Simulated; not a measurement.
## InS (Pnnm): a many-body input that goes wrong, and its mend

What is wrong with this input for InS (Pnnm)?

Program: an electronic-structure code. Level of theory: G0W0 on LDA, plane waves, PAW. Results are calculated unless marked as measured.

The database entry behind the starting cell differs from later determinations by our own check (old, unrefined inner coordinates), so it need not match the best structure at ambient conditions.

## Step 1: Starting point

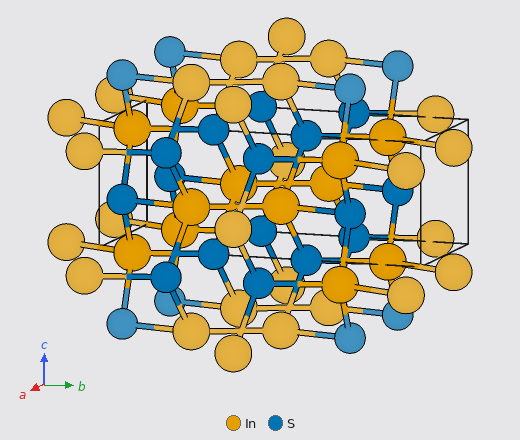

The starting structure, seen slightly off an axis (indium orange, sulfur blue). 2×1×1 cells are drawn. Some periodic images of atoms are drawn too.

The cell and positions come from the Crystallography Open Database and are kept as given unless a step says otherwise. The default PAW set here is soft_2. Its files were made with PBE.

## Step 2: First try

Input file input.yaml:

```yaml
crystal:
  lattice:
    - [4.443, 0.0, 0.0]
    - [0.0, 10.642, 0.0]
    - [0.0, 0.0, 3.94]
  atoms:
    - { symbol: In, position: [0.125, 0.121, 0.0] }
    - { symbol: In, position: [0.875, 0.879, 0.0] }
    - { symbol: In, position: [0.625, 0.379, 0.5] }
    - { symbol: In, position: [0.375, 0.621, 0.5] }
    - { symbol: S, position: [0.995, 0.355, 0.0] }
    - { symbol: S, position: [0.005, 0.645, 0.0] }
    - { symbol: S, position: [0.495, 0.145, 0.5] }
    - { symbol: S, position: [0.505, 0.855, 0.5] }
kpoints:
  mp_grid: { grid: [4, 2, 4] }
hamiltonian:
  xc: lda
scf:
  occupations: { method: fixed }
gw:
  n_empty_bands: 4
  ecut_chi: 40
  qp_bands: [v2, c2]
  qp_kpoints: band_edges
  screening: { model: contour_deformation }
```

On the command line:

```bash
> dft run input.yaml --threads 3 --pin off --max-ram 92160MiB --backend cuda --events-out ev --progress --plain --runs-dir out --devices 1 --max-vram 13GiB
```

Numbers of over 12 decimals in the logs are rounded to 6 here.

What it wrote:

```text
GPUs: using 1 of 1 available (devices: 1).
Engine: dft, x86_64-unknown-linux-gnu
Pseudopotentials: kind: paw
Pseudopotential: In, paw, valence charge 13, recommended cutoff 420 eV (normal), In.paw
Pseudopotential: S, paw, valence charge 6, recommended cutoff 420 eV (normal), S.paw
Functional definition: SPW92
  exchange = slater_x
  correlation = pw_c
device memory: the entry about to start is reckoned to put 2.4 GiB on a device that reports 54.0 GiB free (of which the cap on the GPU budget leaves the run 13.0 GiB)
GPU FFT provider: cuFFT
GPU libraries: cuBLAS 13.8.2, cuFFT 12.4.0, cuSOLVER 12.3.4
Crystal: 8 atoms, lattice volume = 186.293 Å³
Basis set: ecut = 420 eV, 3645 PW (Γ)
Bands: 46, of which v1, the nominal top of the filled ones, is band 38 counted from 1 (37 counted from 0)
Symmetry: 8 space group operations
Space group: Pnnm (ITA 58), of the structure as read, at distance tolerance 5.7e-5 Å
k-points: 18 of 32
Non-local potential: In, projectors of the file, l = 0: 2, l = 1: 2, l = 2: 2, l = 3: 2
Non-local potential: S, projectors of the file, l = 0: 2, l = 1: 2, l = 2: 2
PAW form: soft (Blöchl's): semilocal exchange-correlation on the pseudo side does not see the compensation charge
PAW frozen core: In, regenerated for the run's functional, and the local potential with it (the file was generated under x = pbe(κ = 0.804, μ = 0.219515), c = pbe(β = 0.066725))
PAW frozen core: S, regenerated for the run's functional, and the local potential with it (the file was generated under x = pbe(κ = 0.804, μ = 0.219515), c = pbe(β = 0.066725))
PAW one-centre angular grid: In, 590 points (default); XC on 64 Gauss nodes
PAW one-centre angular grid: S, 110 points (default); XC on 64 Gauss nodes
Initial density: superposition of atomic densities (neutral atoms: chi_scale 0, normalization atom), corrected by the library's trained network
Initial wavefunctions: pseudopotential atomic-orbital guess
GPU buffer pool allocated for 58320 grid points (all kernels)
GPU transforms: local potential and band sums: pruned to the plane-wave sphere, on 30×72×27
Functional: x = slater, c = lda
SCF iter   1: F=—  HF=-25311.024511 eV  |F-HF|=—  |Δ(HF+E_count)|=         —  Δρ=9.36e-3  dr2=2.11e-1  ethr=1.77e-3  ⟨swp⟩=5.0  Hψ=2647  notcnv=0  defer=105
preconditioner: auto → Resta (q_TF=auto, 2.350 Å⁻¹)  ε∞=4.2  [insulator: Δε(μ)=0.980 eV  Ē_g=13.242 eV  n_scr=42 (ndim 8)  ℏωp=23.7 eV  f_vac=0.000  ε∞_Penn≈4.2]
SCF iter   2: F=—  HF=-25310.968185 eV  |F-HF|=—  |Δ(HF+E_count)|=   5.63e-2  Δρ=3.73e-3  dr2=2.60e-2  ethr=2.78e-4  ⟨swp⟩=2.9  Hψ=1211  notcnv=0  defer=108
SCF iter   3: F=—  HF=-25310.959909 eV  |F-HF|=—  |Δ(HF+E_count)|=   8.28e-3  Δρ=8.38e-4  dr2=1.20e-3  ethr=3.42e-5  ⟨swp⟩=3.0  Hψ=1493  notcnv=0  defer=108
SCF iter   4: F=—  HF=-25310.959568 eV  |F-HF|=—  |Δ(HF+E_count)|=   3.41e-4  Δρ=1.71e-4  dr2=5.17e-5  ethr=1.58e-6  ⟨swp⟩=2.1  Hψ=1029  notcnv=0  defer=108
SCF iter   5: F=—  HF=-25310.959557 eV  |F-HF|=—  |Δ(HF+E_count)|=   1.13e-5  Δρ=4.85e-5  dr2=4.00e-6  ethr=6.80e-8  ⟨swp⟩=2.0  Hψ=1385  notcnv=0  defer=83
SCF iter   6: F=—  HF=-25310.959558 eV  |F-HF|=—  |Δ(HF+E_count)|=   8.92e-7  Δρ=7.31e-6  dr2=1.28e-7  ethr=5.26e-9  ⟨swp⟩=1.3  Hψ=810  notcnv=0  defer=83
SCF iter   7: F=-25310.959558 eV  HF=-25310.959558 eV  |F-HF|=3.86e-9  |Δ(HF+E_count)|=   3.99e-8  Δρ=2.13e-6  dr2=8.96e-9  ethr=1.32e-10  ⟨swp⟩=9.7  Hψ=2969  notcnv=0
SCF 1 converged in 7 iterations: F = -25310.959558 eV  dr2 = 8.96e-9
[...]
device memory: the entry about to start is reckoned to put 3.0 GiB (of the 3.1 GiB reckoned in all, the device holds 0.1 GiB already) on a device that reports 53.7 GiB free (of which the cap on the GPU budget leaves the run 12.9 GiB)
NSCF: frozen V_eff on 18 k-points
[...]
gw.qp_kpoints: band_edges: 12 of 18 stored k-points solved, in 2 passes; an edge of the gap read off the rows below is read off those points alone
    valence top: of the k-points left out ik 10 came nearest to being solved in a further pass, in band 38 (counted from 1, as in the quasiparticle table): it holds the edge there only if its correction is more favourable than any solved in that band by at least 0.642 eV; those differ by 0.461 eV
    conduction bottom: of the k-points left out ik 16 came nearest to being solved in a further pass, in band 40 (counted from 1, as in the quasiparticle table): it holds the edge there only if its correction is more favourable than any solved in that band by at least 0.581 eV; those differ by 0.500 eV
  `?` marks the rows in doubt; gw_qp.tsv's column doubts and the gw_qp event give each row's grounds
    ik  band        ε_KS         Σx   Σc(E_QP)       V_xc       Z   E_QP_lin       E_QP  E_QP is
     0    37      6.2842   -18.4005     3.0791   -15.8888  0.7191     6.8407     6.8516  root
     0    38      6.5082   -16.4076     2.2708   -14.9513  0.7303     7.3046     7.3227  root
     0    39      8.6197   -11.7141    -1.4664   -15.3532  0.7839    10.9103    10.7925  root ?
     0    40      9.7728   -11.8542    -2.1323   -16.0169  0.7451    11.9358    11.8031  root ?
     2    37      6.5656   -15.4050     2.1918   -14.0705  0.7571     7.4047     7.4229  root
     2    38      6.5656   -15.4050     2.1918   -14.0705  0.7571     7.4047     7.4229  root
     2    39      9.3292    -7.9745    -1.8371   -11.9677  0.8152    11.6245    11.4854  root ?
     2    40      9.3292    -7.9745    -1.8371   -11.9677  0.8152    11.6245    11.4854  root ?
     3    37      6.3596   -15.8353     2.4115   -14.1927  0.7286     7.1105     7.1286  root
     3    38      6.3596   -15.8353     2.4115   -14.1927  0.7286     7.1105     7.1286  root
     3    39      8.4094   -11.4895    -1.5077   -15.0043  0.7771    10.5130    10.4165  root
     3    40      8.4094   -11.4895    -1.5077   -15.0043  0.7771    10.5130    10.4165  root
     4    37      6.7366   -16.4190     2.4413   -14.7310  0.7427     7.4748     7.4899  root
     4    38      6.7366   -16.4190     2.4413   -14.7310  0.7427     7.4748     7.4899  root
     4    39      8.9672   -10.2624    -1.8803   -14.3971  0.7888    11.3805    11.2216  root ?
     4    40      8.9672   -10.2624    -1.8803   -14.3971  0.7888    11.3805    11.2216  root ?
     6    37      6.3631   -16.3925     2.5244   -14.6136  0.7233     7.0902     7.1086  root
     6    38      7.0164   -17.0841     2.4629   -15.4235  0.7397     7.8023     7.8187  root
     6    39      9.2946   -10.7624    -1.8331   -15.0319  0.7923    11.8851    11.7310  root ?
     6    40      9.7378   -11.0226    -2.1367   -15.4153  0.7656    12.1560    11.9938  root ?
     7    37      6.5201   -17.4604     2.6585   -15.4940  0.7353     7.1982     7.2122  root
     7    38      6.8461   -17.1029     2.5792   -15.2453  0.7371     7.5533     7.5677  root
     7    39      9.7227   -11.1172    -2.0652   -15.6452  0.7759    12.3491    12.1855  root ?
     7    40      9.8650    -9.4179    -2.0724   -13.9971  0.7963    12.5221    12.3718  root ?
[...]
9    39      8.9029   -10.6998    -1.8296   -14.8611  0.7914    11.3857    11.2346  root ?
     9    40      8.9029   -10.6998    -1.8296   -14.8611  0.7914    11.3857    11.2346  root ?
[...]
11    39      8.9036   -10.0637    -1.9541   -14.3764  0.7921    11.4196    11.2621  root ?
    11    40      8.9036   -10.0637    -1.9541   -14.3764  0.7921    11.4196    11.2621  root ?
[...]
14    38      5.4776   -16.2455     2.9583   -13.7957  0.6885     5.9752     5.9861  root
[...]
14    40      9.4808   -11.6864    -1.9350   -15.7599  0.7644    11.7674    11.6193  root ?
    15    37      7.3297   -16.8037     2.2808   -15.4292  0.7546     8.2178     8.2361  root
    15    38      7.3297   -16.8037     2.2808   -15.4292  0.7546     8.2178     8.2361  root
    15    39      9.1433    -9.1420    -1.9088   -13.4275  0.8082    11.6796    11.5200  root ?
    15    40      9.1433    -9.1420    -1.9088   -13.4275  0.8082    11.6796    11.5200  root ?
    17    37      6.4602   -16.7579     2.6173   -14.7693  0.7295     7.0765     7.0888  root
    17    38      6.4602   -16.7579     2.6173   -14.7693  0.7295     7.0765     7.0888  root
    17    39      8.3556   -10.4673    -1.8004   -14.4998  0.7878    10.7165    10.5878  root ?
    17    40      8.3556   -10.4673    -1.8004   -14.4998  0.7878    10.7165    10.5878  root ?
[key lines of the parts left out:]
SCF converged after 7 iterations
Free energy (F): -25310.959558 eV
Fermi energy:    7.329736 eV
```

The job ended after 8.4 s (1 × NVIDIA H100 80GB HBM3 (shared by 6 runs) with 3 threads of AMD EPYC 7R13 (Zen 3), shared host; peak memory 1.1 GiB).

Reading the cycles: dr2 is the Hartree energy of the density residual (eV), the measure of convergence; HF is the Harris–Foulkes estimate of the energy, which meets the free energy F at convergence.

**Diagnosis.**

The run ended normally, though the input holds a fault or crude settings.

The fault: four empty bands in G0W0. The sums over empty states are cut off almost at the gap, so screening and correlation are far from complete.

It printed a gap of 2.18 eV, which is an artefact of the settings.

## Step 3: A better input

Now the one-shot GW correction: screening in the RPA, then the self-energy of the levels asked for.

input.yaml, as its differences from that of step 2:

```diff
@@ -21,4 +21,4 @@
 gw:
-  n_empty_bands: 4
-  ecut_chi: 40
+  n_empty_bands: 474
+  ecut_chi: 108
   qp_bands: [v2, c2]
```

What it wrote:

```text
GPUs: using 1 of 1 available (devices: 1).
[...]
GPU FFT provider: cuFFT
GPU libraries: cuBLAS 13.8.2, cuFFT 12.4.0, cuSOLVER 12.3.4
Crystal: 8 atoms, lattice volume = 186.293 Å³
Basis set: ecut = 420 eV, 3645 PW (Γ)
Bands: 46, of which v1, the nominal top of the filled ones, is band 38 counted from 1 (37 counted from 0)
[... 1 set-up line as in the run before ...]
[...]
k-points: 18 of 32
[...]
GPU buffer pool allocated for 58320 grid points (all kernels)
[...]
SCF iter   1: F=—  HF=-25311.024511 eV  |F-HF|=—  |Δ(HF+E_count)|=         —  Δρ=9.36e-3  dr2=2.11e-1  ethr=1.77e-3  ⟨swp⟩=5.0  Hψ=2647  notcnv=0  defer=105
[...]
SCF iter   7: F=-25310.959558 eV  HF=-25310.959558 eV  |F-HF|=3.86e-9  |Δ(HF+E_count)|=   3.99e-8  Δρ=2.13e-6  dr2=8.96e-9  ethr=1.32e-10  ⟨swp⟩=9.7  Hψ=2969  notcnv=0
SCF 1 converged in 7 iterations: F = -25310.959558 eV  dr2 = 8.96e-9
[...]
2    37      6.5656   -15.4050     1.0928   -14.0705  0.7576     6.3229     6.3239  root
     2    38      6.5656   -15.4050     1.0928   -14.0705  0.7576     6.3229     6.3239  root
     2    39      9.3292    -7.9745    -3.6862   -11.9677  0.7791     9.6378     9.6363  root
     2    40      9.3292    -7.9745    -3.6862   -11.9677  0.7791     9.6378     9.6363  root
     3    37      6.3596   -15.8353     1.4186   -14.1927  0.7402     6.1346     6.1356  root *
     3    38      6.3596   -15.8353     1.4186   -14.1927  0.7402     6.1346     6.1356  root *
     3    39      8.4094   -11.4895    -3.1137   -15.0043  0.7622     8.8123     8.8105  root *
     3    40      8.4094   -11.4895    -3.1137   -15.0043  0.7622     8.8123     8.8105  root *
[...]
17    37      6.4602   -16.7579     1.7052   -14.7693  0.7392     6.1751     6.1768  root
    17    38      6.4602   -16.7579     1.7052   -14.7693  0.7392     6.1751     6.1768  root
    17    39      8.3556   -10.4673    -3.5395   -14.4998  0.7706     8.8518     8.8487  root
    17    40      8.3556   -10.4673    -3.5395   -14.4998  0.7706     8.8518     8.8487  root
[key lines of the parts left out:]
SCF converged after 7 iterations
Free energy (F): -25310.959558 eV
Fermi energy:    7.329736 eV
```

Elapsed: 40 s, on 1 × NVIDIA H100 80GB HBM3 (shared by 6 runs) with 3 threads; peak memory 2.3 GiB.

This step gave:

```yaml
bands_summed: 512
rpa_eps_infinity_on_this_mesh_eigenvalues: 9.072, 9.362, 16.20
plane_waves_in_the_screening_matrix: 475
q_points_in_the_mesh: 32
g0w0_gap_on_the_mesh: 1.680 eV
k_of_the_valence_top: -0.5, -0.5, 0
k_of_the_conduction_bottom: 0, -0.5, 0
starting_gap_on_the_mesh: 1.026 eV
z_at_the_valence_top: 0.7504
z_at_the_conduction_bottom: 0.7622
least_direct_g0w0_gap_on_the_computed_points: 2.474 eV
```

The gap on the mesh goes from 1.03 eV to 1.68 eV, a correction of +0.65 eV, though a band edge has moved to another state.

## Step 4: Results

| Item | Value |
| --- | --- |
| first try | converged after 8.4 s |
| better run | G0W0 gap on the mesh 1.68 eV (4×2×4 mesh, 474 empty bands, screening to 108 eV) |

In words: The second run differs in: empty bands and screening cutoff (eV). Bands and cutoff are finite, so the gap is not at the basis limit. The miss can reach some tenths of an eV and take either sign; the mesh is an error of its own. The 4×2×4 mesh is coarse for this cell (its supercell is 16 Å along the shortest edge). The RPA ε∞ on it, from the LDA start, is 9.07, 9.36 and 16.20; such meshes misread the long-range screening, most where the gap is narrow. The many-body steps are scalar-relativistic: spin-orbit coupling is not in them.

[Paths, hosts, dates, memory and timing lines, banners, echoed tables and standing remarks are left out of the program output.]

[Logs are printed without paths, hosts, clocks, repeated set-up lines and the standing remarks that a program may print on its own settings, such as how far it seeks lower states.]

[Runs of the session that timed out or met a known fault of the program may be left out.]

[Cells called generated may have been cut or substituted from an entry of the Crystallography Open Database or the Materials Project.]

[Hosts, paths, dates, database ids (printed as entryN), source tags and the programs' standing remarks are cut or masked in the printed files.]
